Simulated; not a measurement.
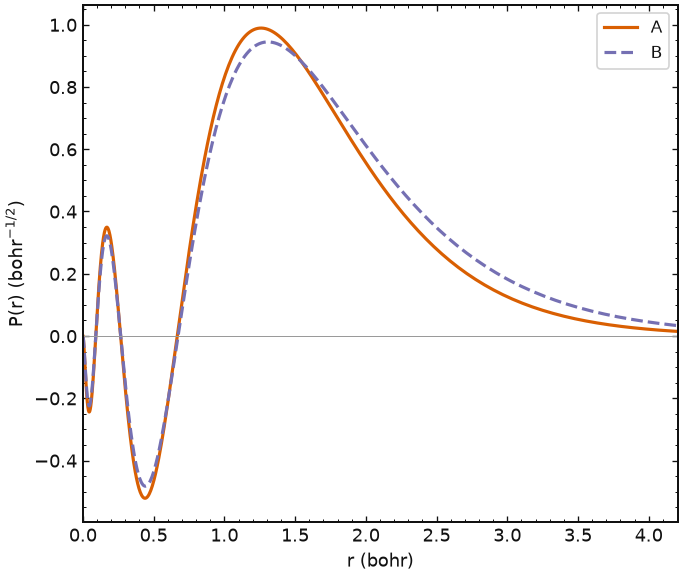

Two charge states of dysprosium were computed: Dy⁴⁺ in [Xe] 4f7 5d1 (high spin); Dy⁺ in [Xe] 4f9 6s1 6p1 (high spin). Computed with the in-house radial solver: scalar-relativistic Kohn-Sham, LDA (Slater exchange, Perdew-Wang correlation), spin-polarised, spherical densities, finite nucleus.

The plot shows P(r) = r R(r) of the 5p down orbital in both runs (large components where relativistic).

Q: Which curve belongs to which run?

Answer: A is Dy⁴⁺ in [Xe] 4f7 5d1 (high spin) (⟨r⟩ = 1.41 bohr, eigenvalue −71.4 eV); B is Dy⁺ in [Xe] 4f9 6s1 6p1 (high spin) (⟨r⟩ = 1.50 bohr, eigenvalue −37.5 eV). Fewer electrons screen less, so the orbital shrinks.

Of two timed runs behind this, the shorter needed 0.25 s of wall time and the longer 0.3 s, on one thread (processor not recorded).
